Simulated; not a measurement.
**Al₂NH (singlet): one geometry, many settings at a displaced geometry (v2)**

What do other methods and options give for Al₂NH (singlet) at this geometry, and how long do they take?

The runs use an electronic-structure code, Gaussian basis; the settings change from run to run.

18 further runs of the same task are left out: 11 that didn't finish, 7 set aside as unsound or not needed.

## Step 1: What is computed

The geometry is a PBE0/def2-TZVP stationary point (not a proven minimum) with its atoms shifted at random (size 0.100 Å).

4 atoms, charge 0, spin multiplicity 1.

Atoms are counted from 1 here; the program's logs count them from 0.

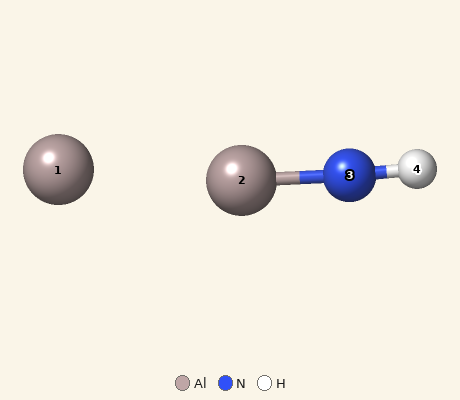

The geometry (aluminium light grey, nitrogen blue, hydrogen white); atoms are numbered from 1 in the order of the file.

## Step 2: BCCD(T) on RHF/STO-3G

Contents of in.yaml:

```yaml
crystal:
  periodic: [false, false, false]
  atoms:
    - {symbol: Al, position_ang: [0.064568, 0.023749, -3.139758]}
    - {symbol: Al, position_ang: [-0.100306, 0.032123, -0.378767]}
    - {symbol: N, position_ang: [-0.023685, -0.000301, 1.250148]}
    - {symbol: H, position_ang: [0.059423, -0.055571, 2.268377]}
basis:
  gaussian: {orbitals: STO-3G}
magnetization: {spin_polarized: false}
correlation: {method: bccd_t, electrons: valence}
```

The run is started by

```bash
$ dft run in.yaml --threads 1 --pin off --events-out ev --progress --plain --max-ram 2393MiB
```

Log:

```text
Functional definition: HF
  name "HF"
  cite "Fock, Z. Phys. 61, 126 (1930) doi:10.1007/BF01340294"
  parent pbe
  exchange = exact_x
  correlation = 0
261 factors; integrals over basis functions are off by at most 1.4e-4 eV
mean field evaluation 1: about -14472.1630 eV, gradient 4.1e1 eV
mean field evaluation 2: about -14472.1933 eV, gradient 4.1e1 eV
mean field evaluation 4: about -14479.2077 eV, gradient 1.1e1 eV
mean field evaluation 8: about -14480.3268 eV, gradient 4.3e-2 eV
mean field evaluation 16: about -14479.1830 eV, gradient 1.1e1 eV
mean field -14480.32033124 eV, -532.1419570595 hartree, gradient 2.0e-6 eV, S^2 0.000000; 0 other end points of the search recorded, 0 dependent functions left out
11 core orbitals not correlated: weight in the atoms' cores, before any rotation towards them, 1.000 or more for the frozen orbitals, at most 0.000 for the correlated occupied ones
reference -14480.32033124 eV, -532.1419570595 hartree; 6, 6 occupied and 7, 7 virtual orbitals, 261 factors
second order -3.69881363 eV of doubles, -0.00000000 eV of singles
cycle   1  -3.33763375 eV  change    3.6e-1 eV  update   2.0e-1
cycle   2  -4.04146265 eV  change   -7.0e-1 eV  update   1.3e-1
cycle   3  -4.19745647 eV  change   -1.6e-1 eV  update   4.1e-2
cycle   4  -4.21342215 eV  change   -1.6e-2 eV  update   1.6e-2
cycle   5  -4.20800799 eV  change    5.4e-3 eV  update   7.7e-3
cycle   6  -4.21332206 eV  change   -5.3e-3 eV  update   2.6e-3
cycle   7  -4.21367694 eV  change   -3.5e-4 eV  update   1.2e-3
cycle   8  -4.21218187 eV  change    1.5e-3 eV  update   7.0e-4
cycle   9  -4.21201693 eV  change    1.6e-4 eV  update   2.3e-4
cycle  10  -4.21217326 eV  change   -1.6e-4 eV  update   1.4e-4
cycle  11  -4.21211481 eV  change    5.8e-5 eV  update   7.7e-5
cycle  12  -4.21205699 eV  change    5.8e-5 eV  update   2.5e-5
cycle  13  -4.21204832 eV  change    8.7e-6 eV  update   1.5e-5
cycle  14  -4.21204055 eV  change    7.8e-6 eV  update   4.3e-6
perturbative correction -0.48452491 eV, -0.0178059619 hartree
Total energy: -14485.01689670 eV, -532.3145526565 hartree
```

Run time: 0.36 s. Hardware: 1 thread of Intel Xeon at 2.50GHz, shared host.

From the report: correlation -4.6966 eV; largest double amplitude 0.13.

## Step 3: NEVPT2(8,5)/STO-3G

Changes to in.yaml since step 2:

```diff
@@ -9,3 +9,3 @@
   gaussian: {orbitals: STO-3G}
-magnetization: {spin_polarized: false}
-correlation: {method: bccd_t, electrons: valence}
+correlation: {method: sc_nevpt2, electrons: outside_noble_gas, active_space: {window: {electrons: 8, orbitals: 5}}}
+output: {forces: true}
```

Launched as before.

Log:

```text
Functional definition: HF
  name "HF"
  cite "Fock, Z. Phys. 61, 126 (1930) doi:10.1007/BF01340294"
  parent pbe
  exchange = exact_x
  correlation = 0
261 factors; integrals over basis functions are off by at most 1.4e-4 eV
mean field evaluation 1: about -14472.1630 eV, gradient 4.1e1 eV
mean field evaluation 2: about -14472.1933 eV, gradient 4.1e1 eV
mean field evaluation 4: about -14479.2077 eV, gradient 1.1e1 eV
mean field evaluation 8: about -14480.3268 eV, gradient 4.3e-2 eV
mean field -14480.32033124 eV, -532.1419570595 hartree, gradient 2.0e-6 eV, S^2 0.000000; 0 other end points of the search recorded, 0 dependent functions left out
reference -14480.32033124 eV, -532.1419570595 hartree; 17, 17 occupied and 7, 7 virtual orbitals, 261 factors
state -14480.96993733 eV, -532.1658296428 hartree
state -14480.96993733 eV, -532.1658296428 hartree; corrected -14483.70847592 eV, -532.2664690797 hartree
the calculation of the forces begins
Total energy: -14483.70847592 eV, -532.2664690797 hartree
Atom 0 at     0.064568     0.023749    -3.139758 Å, force    -0.256146     0.025754     2.728178 eV/Å
Atom 1 at    -0.100306     0.032123    -0.378767 Å, force     0.631880    -0.133710     1.916729 eV/Å
Atom 2 at    -0.023685    -0.000301     1.250148 Å, force    -0.422856     0.117515    -5.237481 eV/Å
Atom 3 at     0.059423    -0.055571     2.268377 Å, force     0.047122    -0.009559     0.592574 eV/Å
Dipole moment:     0.009789     0.006384    -1.480774 e Å
```

It took 1.9 s on 1 thread of Intel Xeon at 2.50GHz, shared host.

From the report: 25 determinants; active occupations 2.00, 2.00, 2.00, 1.91, 0.09.

## Step 4: BCCD(T)/6-31G

Changes to in.yaml since step 3:

```diff
@@ -8,4 +8,8 @@
 basis:
-  gaussian: {orbitals: STO-3G}
-correlation: {method: sc_nevpt2, electrons: outside_noble_gas, active_space: {window: {electrons: 8, orbitals: 5}}}
+  gaussian: {orbitals: 6-31G}
+magnetization: {spin_polarized: false}
+hamiltonian: {xc: {name: B3LYP}, pseudopotentials: {relativity: scalar}}
+correlation: {method: bccd_t, electrons: valence}
+accuracy: high
+scf: {lower_state_search: off}
 output: {forces: true}
```

Launched as before.

Log:

```text
Functional definition: B3LYP
  name "B3LYP"
  cite "Stephens, Devlin, Chabalowski & Frisch, J. Phys. Chem. 98, 11623 (1994) doi:10.1021/j100096a001"
  cite "Becke, Phys. Rev. A 38, 3098 (1988) doi:10.1103/PhysRevA.38.3098"
  cite "Lee, Yang & Parr, Phys. Rev. B 37, 785 (1988) doi:10.1103/PhysRevB.37.785"
  cite "Vosko, Wilk & Nusair, Can. J. Phys. 58, 1200 (1980) doi:10.1139/p80-159"
  parameter a0 = 0.2
  parameter ax = 0.72
  parameter ac = 0.81
  exchange = (1 - a0 - ax)*slater_x + ax*b88_x + a0*exact_x
  correlation = (1 - ac)*vwn_rpa_c + ac*lyp_c
these checks for a lower state are left out or cut short: starts, cluster_reference, orbital_swaps, neighbouring_geometries, increment
796 factors; integrals over basis functions are off by at most 3.6e-9 eV
mean field evaluation 1: about -14704.1333 eV, gradient 7.8e1 eV
mean field evaluation 2: about -14704.1667 eV, gradient 7.8e1 eV
mean field evaluation 4: about -14714.4588 eV, gradient 2.5e1 eV
mean field evaluation 8: about -14719.9159 eV, gradient 2.0e0 eV
mean field evaluation 16: about -14719.9422 eV, gradient 5.5e-4 eV
mean field -14719.94218790 eV, -540.9478978701 hartree, gradient 5.7e-8 eV, S^2 0.000000; 0 other end points of the search recorded, 0 dependent functions left out
11 core orbitals not correlated: weight in the atoms' cores, before any rotation towards them, 1.000 or more for the frozen orbitals, at most 0.000 for the correlated occupied ones
reference -14681.30047047 eV, -539.5278409468 hartree; 6, 6 occupied and 20, 20 virtual orbitals, 796 factors
second order -5.96745305 eV of doubles, -0.32459254 eV of singles
cycle   1  -5.23000332 eV  change     1.0e0 eV  update   2.3e-1
cycle   2  -5.84531636 eV  change   -6.2e-1 eV  update   1.9e-1
cycle   3  -6.03788667 eV  change   -1.9e-1 eV  update   3.8e-2
cycle   4  -6.08850364 eV  change   -5.1e-2 eV  update   1.5e-2
cycle   5  -6.09515725 eV  change   -6.7e-3 eV  update   5.4e-3
cycle   6  -6.09907730 eV  change   -3.9e-3 eV  update   2.6e-3
cycle   7  -6.09962731 eV  change   -5.5e-4 eV  update   8.6e-4
cycle   8  -6.09945579 eV  change    1.7e-4 eV  update   3.3e-4
cycle   9  -6.09952360 eV  change   -6.8e-5 eV  update   1.6e-4
cycle  10  -6.09959449 eV  change   -7.1e-5 eV  update   6.7e-5
cycle  11  -6.09956892 eV  change    2.6e-5 eV  update   3.4e-5
cycle  12  -6.09957345 eV  change   -4.5e-6 eV  update   1.7e-5
cycle  13  -6.09958606 eV  change   -1.3e-5 eV  update   6.8e-6
cycle  14  -6.09958077 eV  change    5.3e-6 eV  update   2.4e-6
cycle  15  -6.09958164 eV  change   -8.6e-7 eV  update   1.2e-6
cycle  16  -6.09958240 eV  change   -7.6e-7 eV  update   6.0e-7
cycle  17  -6.09958206 eV  change    3.3e-7 eV  update   3.1e-7
cycle  18  -6.09958208 eV  change   -1.8e-8 eV  update   1.6e-7
cycle  19  -6.09958211 eV  change   -3.4e-8 eV  update   1.1e-7
cycle  20  -6.09958050 eV  change    1.6e-6 eV  update   2.5e-7
cycle  21  -6.09958039 eV  change    1.1e-7 eV  update   1.1e-7
cycle  22  -6.09958022 eV  change    1.7e-7 eV  update   5.4e-8
cycle  23  -6.09958017 eV  change    5.5e-8 eV  update   2.2e-8
cycle  24  -6.09958016 eV  change    9.9e-9 eV  update   1.1e-8
cycle  25  -6.09958016 eV  change   -7.5e-9 eV  update   6.4e-9
cycle  26  -6.09958017 eV  change   -1.5e-9 eV  update   4.1e-9
cycle  27  -6.09958017 eV  change   -1.2e-9 eV  update   2.0e-9
cycle  28  -6.09958017 eV  change   -1.9e-9 eV  update  9.5e-10
cycle  29  -6.09958017 eV  change  -1.4e-10 eV  update  5.0e-10
perturbative correction -0.35356339 eV, -0.0129932148 hartree
the calculation of the forces begins
Total energy: -14687.75361402 eV, -539.7649895984 hartree
Relativity: scalar
Atom 0 at     0.064568     0.023749    -3.139758 Å, force    -0.002824     0.003688    -0.094035 eV/Å
Atom 1 at    -0.100306     0.032123    -0.378767 Å, force    -0.145427     0.067597    -2.597270 eV/Å
Atom 2 at    -0.023685    -0.000301     1.250148 Å, force     0.250366    -0.140046     3.237538 eV/Å
Atom 3 at     0.059423    -0.055571     2.268377 Å, force    -0.102115     0.068761    -0.546234 eV/Å
Dipole moment:     0.039755    -0.010335    -0.807746 e Å
Checks for a lower state left out: starts, cluster_reference, orbital_swaps, neighbouring_geometries, increment
```

It took 15 s on 1 thread of Intel Xeon at 2.50GHz, shared host.

From the report: correlation -6.4531 eV; largest double amplitude 0.08.

## Step 5: HF/def2-SVP

Contents of in.yaml:

```yaml
crystal:
  periodic: [false, false, false]
  atoms:
    - {symbol: Al, position_ang: [0.064568, 0.023749, -3.139758]}
    - {symbol: Al, position_ang: [-0.100306, 0.032123, -0.378767]}
    - {symbol: N, position_ang: [-0.023685, -0.000301, 1.250148]}
    - {symbol: H, position_ang: [0.059423, -0.055571, 2.268377]}
basis:
  gaussian: {orbitals: def2-SVP}
magnetization: {spin_polarized: true, initial_magnetization: 0}
hamiltonian: {xc: hf}
output: {orbitals: {seedname: orbitals}}
```

Same command.

Log:

```text
Functional definition: HF
  name "HF"
  cite "Fock, Z. Phys. 61, 126 (1930) doi:10.1007/BF01340294"
  parent pbe
  exchange = exact_x
  correlation = 0
511 factors; integrals over basis functions are off by at most 8.6e-4 eV
mean field evaluation 1: about -14647.2111 eV, gradient 3.7e1 eV
mean field evaluation 2: about -14647.2159 eV, gradient 3.7e1 eV
mean field evaluation 4: about -14653.8552 eV, gradient 1.2e1 eV
mean field evaluation 8: about -14655.6530 eV, gradient 2.2e-1 eV
mean field evaluation 16: about -14655.6530 eV, gradient 8.5e-1 eV
mean field evaluation 32: about -14655.6748 eV, gradient 6.3e-4 eV
mean field evaluation 64: about -14655.5712 eV, gradient 9.5e-1 eV
mean field evaluation 96: about -14653.5080 eV, gradient 5.3e0 eV
mean field evaluation 128: about -14655.6743 eV, gradient 3.1e-3 eV
mean field evaluation 160: about -14655.6730 eV, gradient 6.1e-3 eV
mean field evaluation 192: about -14655.6692 eV, gradient 4.9e-2 eV
mean field evaluation 224: about -14655.6547 eV, gradient 1.1e-1 eV
mean field evaluation 256: about -14655.6487 eV, gradient 2.9e-1 eV
mean field evaluation 288: about -14654.8839 eV, gradient 1.4e0 eV
mean field evaluation 320: about -14655.4803 eV, gradient 7.5e-1 eV
mean field evaluation 352: about -14655.6737 eV, gradient 1.0e-2 eV
mean field evaluation 384: about -14653.1386 eV, gradient 6.8e0 eV
mean field evaluation 416: about -14653.1235 eV, gradient 8.3e-1 eV
mean field evaluation 448: about -14653.1063 eV, gradient 2.0e0 eV
mean field evaluation 480: about -14654.0233 eV, gradient 4.7e0 eV
mean field evaluation 512: about -14655.6454 eV, gradient 4.2e-1 eV
mean field evaluation 544: about -14655.3619 eV, gradient 4.1e0 eV
mean field -14655.67481629 eV, -538.5861155255 hartree, gradient 9.3e-6 eV, S^2 0.302884; 6 other end points of the search recorded, 0 dependent functions left out
reference -14655.67481629 eV, -538.5861155255 hartree; 17, 17 occupied and 38, 38 virtual orbitals, 511 factors
Total energy: -14655.67481629 eV, -538.5861155255 hartree
```

Wall time 19 s (1 thread of Intel Xeon at 2.50GHz, shared host).

From the report: ⟨S²⟩ of the determinant 0.303 (pure singlet: 0.00).

## Step 6: CCSD(T) on RHF/aug-cc-pVDZ

Changes to in.yaml since step 5:

```diff
@@ -8,5 +8,6 @@
 basis:
-  gaussian: {orbitals: def2-SVP}
-magnetization: {spin_polarized: true, initial_magnetization: 0}
-hamiltonian: {xc: hf}
-output: {orbitals: {seedname: orbitals}}
+  gaussian: {orbitals: aug-cc-pVDZ}
+magnetization: {spin_polarized: false}
+hamiltonian: {pseudopotentials: {relativity: none}}
+correlation: {method: ccsd_t, electrons: valence}
+accuracy: high
```

The command is unchanged.

Log:

```text
Functional definition: HF
  name "HF"
  cite "Fock, Z. Phys. 61, 126 (1930) doi:10.1007/BF01340294"
  parent pbe
  exchange = exact_x
  correlation = 0
1518 factors; integrals over basis functions are off by at most 3.5e-9 eV
mean field evaluation 1: about -14651.3920 eV, gradient 5.8e1 eV
mean field evaluation 2: about -14651.4124 eV, gradient 5.8e1 eV
mean field evaluation 4: about -14658.3952 eV, gradient 2.4e1 eV
mean field evaluation 8: about -14661.4783 eV, gradient 3.3e-1 eV
mean field evaluation 16: about -14651.3920 eV, gradient 5.8e1 eV
mean field evaluation 32: about -14651.4351 eV, gradient 1.4e1 eV
mean field evaluation 64: about -14652.5572 eV, gradient 2.1e0 eV
mean field evaluation 96: about -14652.7314 eV, gradient 5.6e0 eV
mean field evaluation 128: about -14652.5695 eV, gradient 8.9e-1 eV
mean field evaluation 160: about -14650.8757 eV, gradient 6.5e-1 eV
mean field -14661.47977131 eV, -538.7994436877 hartree, gradient 2.6e-8 eV, S^2 0.000000; 0 other end points of the search recorded, 0 dependent functions left out; unrestricted orbitals would lower it
11 core orbitals not correlated: weight in the atoms' cores, before any rotation towards them, 1.000 or more for the frozen orbitals, at most 0.000 for the correlated occupied ones
reference -14661.47977131 eV, -538.7994436877 hartree; 6, 6 occupied and 69, 69 virtual orbitals, 1518 factors
second order -8.00514991 eV of doubles, -0.00000000 eV of singles
cycle   1  -8.06942672 eV  change   -6.4e-2 eV  update   1.5e-1
cycle   2  -8.43036699 eV  change   -3.6e-1 eV  update   7.0e-2
cycle   3  -8.61664229 eV  change   -1.9e-1 eV  update   4.4e-2
cycle   4  -8.62896147 eV  change   -1.2e-2 eV  update   1.6e-2
cycle   5  -8.62262543 eV  change    6.3e-3 eV  update   9.8e-3
cycle   6  -8.62683680 eV  change   -4.2e-3 eV  update   4.7e-3
cycle   7  -8.62741192 eV  change   -5.8e-4 eV  update   2.4e-3
cycle   8  -8.62618563 eV  change    1.2e-3 eV  update   1.3e-3
cycle   9  -8.62600748 eV  change    1.8e-4 eV  update   4.1e-4
cycle  10  -8.62629776 eV  change   -2.9e-4 eV  update   2.0e-4
cycle  11  -8.62617317 eV  change    1.2e-4 eV  update   8.7e-5
cycle  12  -8.62613774 eV  change    3.5e-5 eV  update   3.3e-5
cycle  13  -8.62616263 eV  change   -2.5e-5 eV  update   1.8e-5
cycle  14  -8.62615218 eV  change    1.0e-5 eV  update   5.6e-6
cycle  15  -8.62615475 eV  change   -2.6e-6 eV  update   3.0e-6
cycle  16  -8.62615723 eV  change   -2.5e-6 eV  update   1.6e-6
cycle  17  -8.62615639 eV  change    8.5e-7 eV  update   8.7e-7
cycle  18  -8.62615556 eV  change    8.3e-7 eV  update   4.6e-7
cycle  19  -8.62615551 eV  change    4.6e-8 eV  update   2.4e-7
cycle  20  -8.62615549 eV  change    2.5e-8 eV  update   1.5e-7
cycle  21  -8.62615545 eV  change    3.4e-8 eV  update   9.1e-8
cycle  22  -8.62615549 eV  change   -4.0e-8 eV  update   6.4e-8
cycle  23  -8.62615546 eV  change    3.6e-8 eV  update   2.1e-7
cycle  24  -8.62615547 eV  change   -9.2e-9 eV  update   6.7e-8
cycle  25  -8.62615546 eV  change    9.4e-9 eV  update   3.7e-8
cycle  26  -8.62615545 eV  change    3.9e-9 eV  update   1.7e-8
cycle  27  -8.62615546 eV  change   -2.2e-9 eV  update   9.0e-9
cycle  28  -8.62615545 eV  change    3.4e-9 eV  update   4.1e-9
cycle  29  -8.62615545 eV  change  -1.6e-10 eV  update   2.2e-9
cycle  30  -8.62615545 eV  change   5.2e-11 eV  update  9.6e-10
perturbative correction -0.44332723 eV, -0.0162919751 hartree
Total energy: -14670.54925399 eV, -539.1327410287 hartree
```

Wall time 22 s (1 thread of Intel Xeon at 2.50GHz, shared host); peak memory 0.43 GiB.

From the report: correlation -9.0695 eV; T1 0.033; largest double amplitude 0.06.

## Step 7: HF/6-31G*

Changes to in.yaml since step 6:

```diff
@@ -8,6 +8,5 @@
 basis:
-  gaussian: {orbitals: aug-cc-pVDZ}
-magnetization: {spin_polarized: false}
-hamiltonian: {pseudopotentials: {relativity: none}}
-correlation: {method: ccsd_t, electrons: valence}
-accuracy: high
+  gaussian: {orbitals: "6-31G*"}
+magnetization: {spin_polarized: true, initial_magnetization: 0}
+hamiltonian: {xc: hf}
+output: {orbitals: {seedname: orbitals}}
```

Launched as before.

Log:

```text
Functional definition: HF
  name "HF"
  cite "Fock, Z. Phys. 61, 126 (1930) doi:10.1007/BF01340294"
  parent pbe
  exchange = exact_x
  correlation = 0
498 factors; integrals over basis functions are off by at most 8.0e-4 eV
mean field evaluation 1: about -14651.8743 eV, gradient 3.7e1 eV
mean field evaluation 2: about -14651.8913 eV, gradient 3.7e1 eV
mean field evaluation 4: about -14658.3197 eV, gradient 1.3e1 eV
mean field evaluation 8: about -14660.3296 eV, gradient 2.3e-1 eV
mean field evaluation 16: about -14660.3428 eV, gradient 2.8e-1 eV
mean field evaluation 32: about -14660.3500 eV, gradient 5.5e-3 eV
mean field evaluation 64: about -14660.3483 eV, gradient 7.1e-3 eV
mean field evaluation 96: about -14660.3447 eV, gradient 1.4e-1 eV
mean field evaluation 128: about -14660.3284 eV, gradient 3.5e-1 eV
mean field evaluation 160: about -14660.1553 eV, gradient 1.7e0 eV
mean field evaluation 192: about -14660.3494 eV, gradient 1.3e-2 eV
mean field evaluation 224: about -14660.3463 eV, gradient 2.5e-2 eV
mean field evaluation 256: about -14660.3397 eV, gradient 2.0e-1 eV
mean field evaluation 288: about -14660.3362 eV, gradient 1.1e-1 eV
mean field evaluation 320: about -14659.5442 eV, gradient 5.6e0 eV
mean field evaluation 352: about -14660.3176 eV, gradient 2.1e-1 eV
mean field evaluation 384: about -14659.8177 eV, gradient 1.9e0 eV
mean field evaluation 416: about -14659.9821 eV, gradient 8.2e-1 eV
mean field evaluation 448: about -14660.3484 eV, gradient 4.9e-2 eV
mean field evaluation 480: about -14659.6048 eV, gradient 1.8e0 eV
mean field evaluation 512: about -14657.7627 eV, gradient 2.0e0 eV
mean field evaluation 544: about -14658.2789 eV, gradient 1.2e0 eV
mean field evaluation 576: about -14657.2336 eV, gradient 1.1e1 eV
mean field evaluation 608: about -14655.7346 eV, gradient 7.0e0 eV
mean field evaluation 640: about -14660.3484 eV, gradient 4.5e-2 eV
mean field evaluation 672: about -14660.3309 eV, gradient 2.8e-5 eV
mean field -14660.35015914 eV, -538.7579312063 hartree, gradient 4.2e-6 eV, S^2 0.297274; 7 other end points of the search recorded, 0 dependent functions left out
reference -14660.35015914 eV, -538.7579312063 hartree; 17, 17 occupied and 38, 38 virtual orbitals, 498 factors
Total energy: -14660.35015914 eV, -538.7579312063 hartree
```

It took 24 s on 1 thread of Intel Xeon at 2.50GHz, shared host.

From the report: ⟨S²⟩ of the determinant 0.297 (pure singlet: 0.00).

## Step 8: The runs in one table

```csv
level,correlated,functions,energy (eV),time
BCCD(T) on RHF/STO-3G,valence,24,-14485.0169,0.36 s
"NEVPT2(8,5)/STO-3G",outside noble gas,24,-14483.7085,1.9 s
"BCCD(T)/6-31G (on B3LYP orbitals, relativity set)",valence,37,-14687.7536,15 s
HF/def2-SVP,,55,-14655.6748,19 s
CCSD(T) on RHF/aug-cc-pVDZ,valence,86,-14670.5493,22 s
HF/6-31G*,,55,-14660.3502,24 s
```

## Step 9: Results

| quantity | value |
| --- | --- |
| runs | 6 |
| quickest | BCCD(T) on RHF/STO-3G, 0.36 s |
| slowest | HF/6-31G*, 24 s |

**Reading.** Total energies in different bases, with other cores or another treatment of relativity can't be set against each other. HF/6-31G* took 65 times as long as BCCD(T) on RHF/STO-3G; the jobs differ in more than the method.
